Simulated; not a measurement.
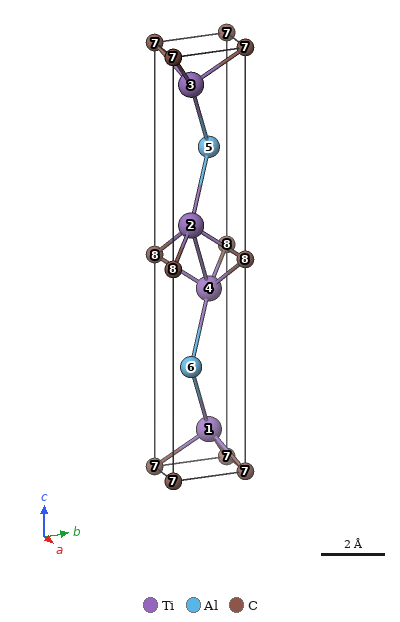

*The input geometry (ball-and-stick view of the cell of the calculation, seen slightly off an axis; atoms are numbered from 1 in the order of the input). An atom can appear more than once, as a periodic image.*

Run report: Ti₂AlC, single-point calculation

Ti₂AlC (8 atoms in the cell), computed with DFT PBE, scalar-relativistic, plane waves, PAW, no spin polarisation.

The structure derives from a Materials Project entry. It belongs to a series of runs on one base structure; here: kmesh: [18, 18, 4] Gamma-centred. Figures and captions count atoms from 1; the log counts them from 0 in places.

### Input file
```yaml
crystal:
  lattice:
    - [3.0574483753, 0.0, 0.0]
    - [-1.5287241876, 2.6478279638, 0.0]
    - [0.0, 0.0, 13.68598019]
  atoms:
    - { symbol: Ti, position: [0.3333333333, 0.6666666667, 0.08401311] }
    - { symbol: Ti, position: [0.6666666667, 0.3333333333, 0.58401311] }
    - { symbol: Ti, position: [0.6666666667, 0.3333333333, 0.91598689] }
    - { symbol: Ti, position: [0.3333333333, 0.6666666667, 0.41598689] }
    - { symbol: Al, position: [0.3333333333, 0.6666666667, 0.75] }
    - { symbol: Al, position: [0.6666666667, 0.3333333333, 0.25] }
    - { symbol: C, position: [0.0, 0.0, 0.0] }
    - { symbol: C, position: [0.0, 0.0, 0.5] }
basis:
  ecutwfc: 420
kpoints:
  mp_grid: { grid: [18, 18, 4] }
hamiltonian:
  xc: pbe
scf:
  occupations: { method: gaussian, width: 0.1 }
output:
  forces: true
  stress: true
  eigenvalues: true
  write_density: true
  write_potential: true
  elf: true
  volumetric_format: npy
```

Command:
```bash
dft run input.yaml --threads 2 --pin off --max-ram 5120MiB --backend cpu --events-out ev --progress --plain --runs-dir out
```

### What the program printed
```
Engine: dft, x86_64-unknown-linux-gnu
Pseudopotentials: kind: paw
Pseudopotential: Ti, paw, valence charge 12, recommended cutoff 420 eV (normal), Ti.paw
Pseudopotential: Al, paw, valence charge 3, recommended cutoff 420 eV (normal), Al.paw
Pseudopotential: C, paw, valence charge 4, recommended cutoff 420 eV (normal), C.paw
Functional definition: PBE
  parameter kappa = 0.804
  parameter beta = 0.06672455060314922
  exchange = pbe_x(kappa = kappa, mu = beta*pi^2/3)
  correlation = pbe_c(beta = beta)
Crystal: 8 atoms, lattice volume = 110.796 Å³
Basis set: ecut = 420 eV, 2157 PW (Γ), exchange–correlation on 48×48×192 points (8 copies of the dense FFT grid, shifted against one another)
Bands: 39, of which v1, the nominal top of the filled ones, is band 31 counted from 1 (30 counted from 0)
Symmetry: 24 space group operations
Space group: P63/mmc (ITA 194), of the structure as read, at distance tolerance 4.8e-5 Å
k-points: 111 of 1296
Non-local potential: Ti, projectors of the file, l = 0: 3, l = 1: 2, l = 2: 3, l = 3: 1
Non-local potential: Al, projectors of the file, l = 0: 2, l = 1: 2, l = 2: 1
Non-local potential: C, projectors of the file, l = 0: 2, l = 1: 2, l = 2: 1
PAW form: soft (Blöchl's): semilocal exchange-correlation on the pseudo side does not see the compensation charge
PAW one-centre angular grid: Ti, 590 points (default); XC on 64 Gauss nodes
PAW one-centre angular grid: Al, 110 points (default); XC on 64 Gauss nodes
PAW one-centre angular grid: C, 110 points (default); XC on 64 Gauss nodes
Initial density: superposition of atomic densities (neutral atoms: chi_scale 0, normalization atom), corrected by the library's trained network
Initial wavefunctions: pseudopotential atomic-orbital guess
Functional: x = pbe(κ = 0.804, μ = 0.2195149727645171), c = pbe(β = 0.06672455060314922)
SCF iter   1: F=—  HF=-11581.286525 eV  |F-HF|=—  |Δ(HF+E_count)|=         —  Δρ=4.07e-3  dr2=2.30e-2  ethr=1.77e-3  ⟨swp⟩=5.7  Hψ=17812  notcnv=0
preconditioner: auto → Kerker (q_TF=auto, 2.477 Å⁻¹)  [metal: Δε(μ)=0.011 eV  Ē_g=5.416 eV  σ=0.100 eV  W_gap=0.06  n_scr=28 (ndim 8)  ℏωp=19.3 eV  f_vac=0.000  D(μ)=2.88/eV (n_scr^D=8)]
SCF iter   2: F=—  HF=-11581.282154 eV  |F-HF|=—  |Δ(HF+E_count)|=   4.37e-3  Δρ=1.62e-3  dr2=4.68e-3  ethr=3.72e-5  ⟨swp⟩=2.1  Hψ=5991  notcnv=0
SCF iter   3: F=—  HF=-11581.281483 eV  |F-HF|=—  |Δ(HF+E_count)|=   6.71e-4  Δρ=5.81e-4  dr2=8.87e-4  ethr=7.55e-6  ⟨swp⟩=1.9  Hψ=4569  notcnv=0
SCF iter   4: F=—  HF=-11581.281351 eV  |F-HF|=—  |Δ(HF+E_count)|=   1.32e-4  Δρ=1.21e-4  dr2=2.90e-5  ethr=1.43e-6  ⟨swp⟩=2.0  Hψ=5116  notcnv=0
SCF iter   5: F=—  HF=-11581.281293 eV  |F-HF|=—  |Δ(HF+E_count)|=   5.80e-5  Δρ=2.76e-5  dr2=9.14e-7  ethr=4.68e-8  ⟨swp⟩=2.0  Hψ=5468  notcnv=0
SCF iter   6: F=-11581.281293 eV  HF=-11581.281293 eV  |F-HF|=5.32e-9  |Δ(HF+E_count)|=   5.30e-8  Δρ=6.35e-6  dr2=3.25e-8  ethr=1.61e-10  ⟨swp⟩=12.9  Hψ=28337  notcnv=0
SCF 1 converged in 6 iterations: F = -11581.281293 eV  dr2 = 3.25e-8
  greatest PAW one-centre occupation: 0.999 electrons in one spin orbital (limit 2), on the Ti atom at site 3 (counted from 0), in its partial waves of l = 0
SCF converged after 6 iterations
Free energy (F): -11581.281293 eV
Harris-Foulkes:  -11581.281293 eV  (|F-HF|=5.32e-9)
Internal energy: -11581.266753 eV  (E = F + TS)
E sigma→0 (E₀):  -11581.274023 eV
Entropy (-TS):   -0.014540 eV (-1.817 meV/atom)
Fermi energy:    11.555679 eV
--- Per-component energies (eV) ---
  E_band       = -631.831681
  E_kinetic    = 1316.922332
  E_local      = -5512.538603  (includes V_loc(G=0)·N_el)
  E_nonlocal   = 100.577106
  E_hartree    = 2417.079987
  E_xc         = -569.987271
  E_vxc        = -671.006173  (∫ρ·V_xc dr)
  E_paw        = -5320.838955  (= ΣΔE_a)
  E_vpaw       = -699.949149  (= ΣTr[D̂ρ^β])
  E_aug_tail   = 0.000555  (compensation charges beyond the density's cutoff)
  E_ewald      = -4012.481905
  E_smearing   = -0.014540  (= −TS)
  E_closure    = -0.000000  (closes the sum)
  Σ components = -11581.281293   (vs F -11581.281293, Δ=0.00e0)
--- Forces (eV/Å), atoms counted from 1 ---
  atom   1  Ti    -0.00000000     0.00000000    -0.12568114
  atom   2  Ti     0.00000000    -0.00000000    -0.12568114
  atom   3  Ti     0.00000000    -0.00000000     0.12568114
  atom   4  Ti    -0.00000000     0.00000000     0.12568114
  atom   5  Al    -0.00000000     0.00000000     0.00000000
  atom   6  Al     0.00000000    -0.00000000     0.00000000
  atom   7  C      0.00000000     0.00000000     0.00000000
  atom   8  C      0.00000000    -0.00000000     0.00000000
  max |Σ_I F_I| component: 3.70e-17 eV/Å
--- Stress (GPa, compression-positive) ---
        1.115357       0.000000       0.000000
        0.000000       1.115357       0.000000
        0.000000       0.000000       1.045278
  P = ⅓ Tr σ = 1.0920 GPa (10.920 kbar)
--- Band table (eV; the first three rows and the last of 111) ---
  k-point 0: bands = ["-44.9790", "-44.9790", "-44.9087", "-44.9087", "-21.5111", "-21.5088", "-21.1293", "-21.1267", "-21.0346", "-21.0346", "-21.0345", "-21.0345", "-20.9861", "-20.9861", "-20.9861", "-20.9861", "0.3345", "0.4134", "3.6387", "4.1154", "6.2048", "7.1510", "9.2746", "9.2751", "9.2751", "9.2786", "9.2786", "10.2271", "11.9149", "12.2432", "12.4710", "12.4710", "12.4910", "12.4910", "13.3557", "13.3557", "13.4037", "13.4037", "14.1806"]
  k-point 1: bands = ["-44.9790", "-44.9790", "-44.9087", "-44.9087", "-21.5108", "-21.5091", "-21.1289", "-21.1271", "-21.0346", "-21.0346", "-21.0345", "-21.0345", "-20.9861", "-20.9861", "-20.9861", "-20.9861", "0.3455", "0.4013", "3.6981", "4.0312", "6.3398", "6.9964", "9.2755", "9.2755", "9.2780", "9.2780", "9.4296", "10.0900", "11.9789", "12.2065", "12.4739", "12.4739", "12.4880", "12.4880", "13.3624", "13.3624", "13.3963", "13.3963", "14.1897"]
  k-point 2: bands = ["-44.9790", "-44.9790", "-44.9087", "-44.9087", "-21.5099", "-21.5099", "-21.1280", "-21.1280", "-21.0346", "-21.0346", "-21.0346", "-21.0346", "-20.9861", "-20.9861", "-20.9861", "-20.9861", "0.3729", "0.3729", "3.8530", "3.8530", "6.6597", "6.6597", "9.2768", "9.2768", "9.2768", "9.2768", "9.7677", "9.7677", "12.1055", "12.1055", "12.4809", "12.4809", "12.4809", "12.4809", "13.3790", "13.3790", "13.3790", "13.3790", "14.2112"]
  k-point 110: bands = ["-44.8896", "-44.8896", "-44.8896", "-44.8896", "-21.3667", "-21.3667", "-21.3662", "-21.3662", "-21.3550", "-21.3550", "-21.1978", "-21.1978", "-21.1292", "-21.1292", "-21.1286", "-21.1286", "1.9536", "1.9536", "7.7295", "7.7295", "7.7806", "7.7806", "8.8243", "8.8243", "9.2962", "9.2962", "9.9926", "9.9926", "10.3223", "10.3223", "10.8396", "10.8396", "11.9059", "11.9059", "13.3455", "13.3455", "13.9788", "13.9788", "14.3482"]
```

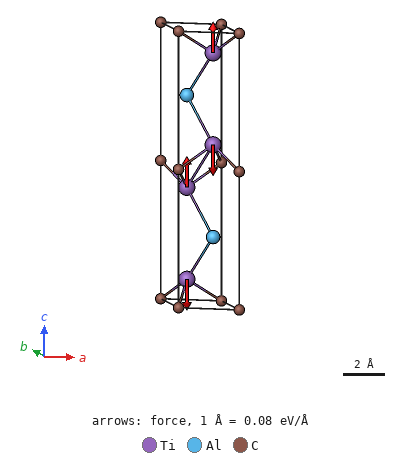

*Forces on the atoms as red arrows (ball-and-stick view of the cell of the calculation, seen slightly off an axis).*

The largest act on all 4 Ti atoms (0.13 eV/Å). Atoms are counted from 1 in the order of the input and aren't labelled in the picture. The geometry is not a stationary point of this energy.

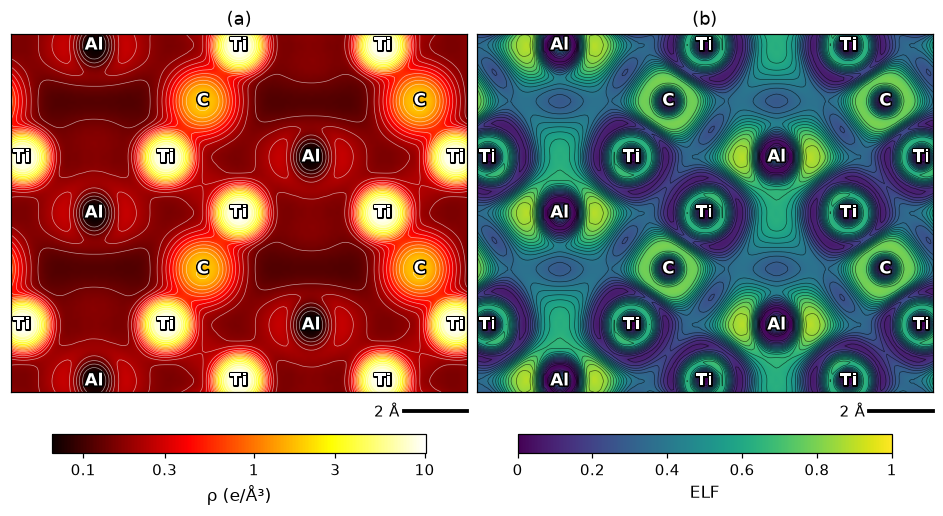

*(a) valence pseudo-density; (b) ELF on the (110) plane of the conventional cell.*

Ti–C (2.11 Å): ρ is about 0.56 e/Å³ halfway; the ELF is about 0.25 at the midpoint; no shared pair; the contact is polar. Ti–Al (2.88 Å): the density is about 0.2 e/Å³ at the midpoint; the ELF is about 0.45 at the midpoint; no localised pair between them. Ti–Ti (2.90 Å): ρ at the midpoint is about 0.23 e/Å³; the ELF is about 0.20 at the midpoint (no shared electron pair). Away from the nuclei the density in this plane falls to 0.11 e/Å³ at its lowest. The strong features right at Ti lie inside the PAW spheres (semicore, d or f shells) and say nothing about bonding. Core electrons are frozen (PAW), so the fields are smoothed inside the atomic spheres.

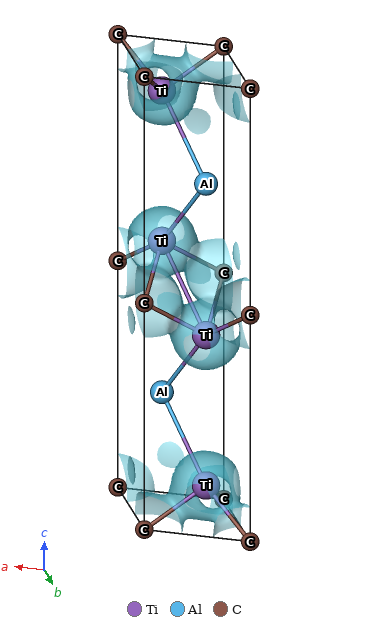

*Isosurface of the valence electron density at 0.4 e/Å³ (cyan), seen at an oblique angle. Sticks mark near contacts. The outline is the cell set on symmetry axes.*

At this value the density is joined into sheets; it holds about 75 % of the electrons treated as valence (semicore included). It is pinched off along the Ti–Al (2.88 Å) and Ti–Ti (2.90 Å) contacts. On the grid the lowest density along these lines, outside the cores, is 0.56 e/Å³ (Ti–C, 2.11 Å), 0.2 e/Å³ (Ti–Al, 2.88 Å) and 0.23 e/Å³ (Ti–Ti, 2.90 Å).

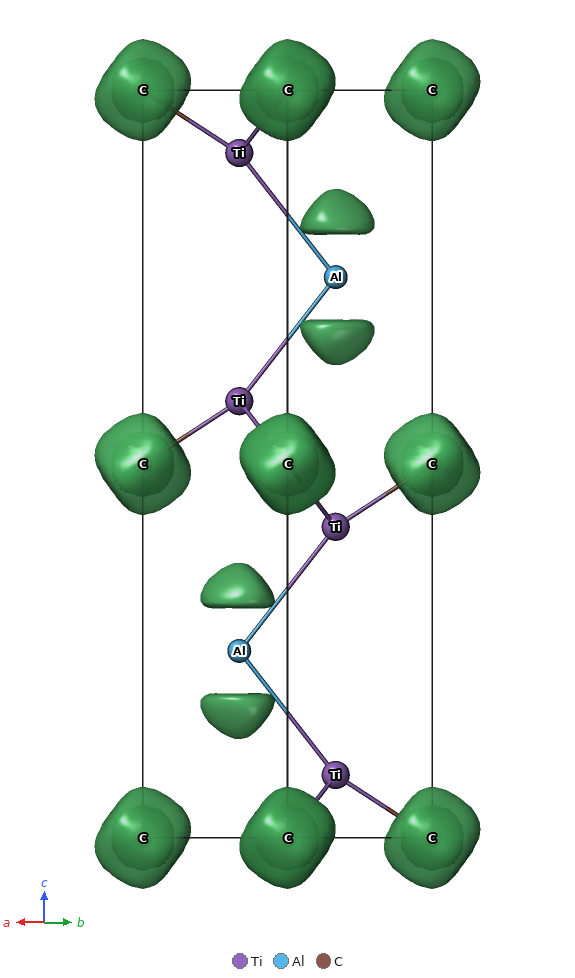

*Isosurface of the ELF at 0.75 (green), seen along [110]. Only the valence region is drawn (cores and ρ < 0.01 e/Å³ removed). Sticks mark near contacts. The outline is the cell set on symmetry axes.*

Along the contacts the grid gives the following. Ti–C (2.11 Å): the ELF is about 0.25 at the midpoint (a polar contact without a shared pair, in a metal). Ti–Al (2.88 Å): the ELF is about 0.45 at the midpoint (no shared electron pair).

### Key numbers

| quantity | value |
| --- | --- |
| outcome | converged |
| space group (tolerance 0.01 Å) | P6₃/mmc (194) |
| electrons treated | 62 |
| free energy | −11581.2813 eV |
| Fermi energy | 11.556 eV |
| gap on the k-point mesh | none (metallic) |
| pressure | 1.09 GPa |
| largest force (length of the vector) | 0.126 eV/Å |
| hardware | 2 threads of Intel Xeon @ 2.50GHz (Skylake/Cascade Lake), 189 GiB of memory available, shared host |
| wall time | 38 s (CPU time 66 s) |
| peak memory | 0.66 GiB |
